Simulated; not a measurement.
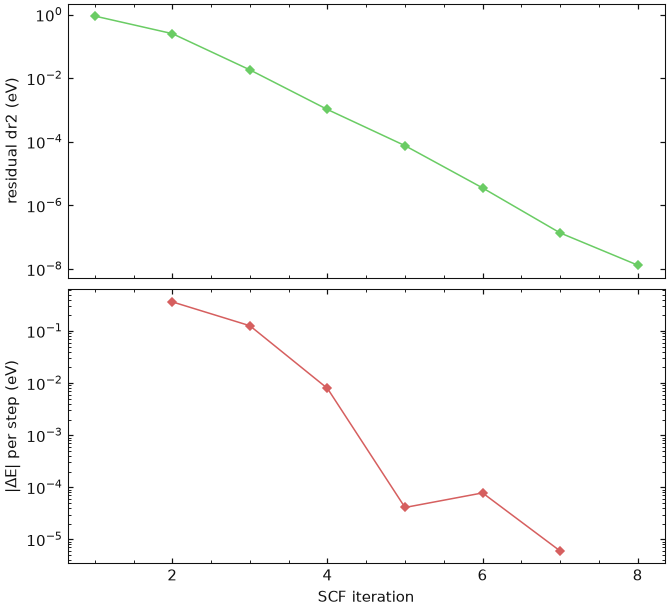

The plot shows the SCF iterations of a calculation: density residual dr2, step-to-step change of the Harris–Foulkes energy. Energy differences below 3 × 10⁻⁶ eV aren't drawn. The starting density is a sum of atomic densities corrected by a trained network.

Sb (2 atoms in the cell, total charge +0.5), run with an electronic-structure code.

```
crystal:
  lattice:
    - [2.146301239, 1.2391675981, 3.6203769985]
    - [-2.146301239, 1.2391675981, 3.6203769985]
    - [0.0, -2.4783351962, 3.6203769986]
  atoms:
    - { symbol: Sb, position: [0.2377700137, 0.2377700137, 0.2377700137] }
    - { symbol: Sb, position: [0.7622299863, 0.7622299863, 0.7622299863] }
basis:
  ecutwfc: 420
kpoints:
  mp_grid: { grid: [12, 12, 12] }
hamiltonian:
  xc: pbe
  dispersion: d3bj
scf:
  occupations: { method: gaussian, width: 0.1 }
  max_iter: 50
output:
  forces: true
  eigenvalues: true
  stress: true
total_charge: 0.5
```

Launched with:
```bash
dft run input.yaml --threads 1 --pin off --max-ram 2560MiB --backend cpu --events-out ev --progress --plain --runs-dir out
```

Q: Did the calculation converge?

A: Converged, in 8 iterations. The residual falls at every step.

Q: What is the residual at the start and at the end?

A: It starts near 0.9 and ends near 10⁻⁸ eV.

Q: Is anything amiss with this input?

A: The input holds a fault (a charge that the system can't hold). The SCF closed all the same, which doesn't make the results meaningful for the real system.

Cost: the run behind this (2 atoms in its input) needed 8.8 s of wall time on one thread of Arm Neoverse V2, with a peak memory of 0.43 GiB. The host was shared with other jobs. The program was a development build.
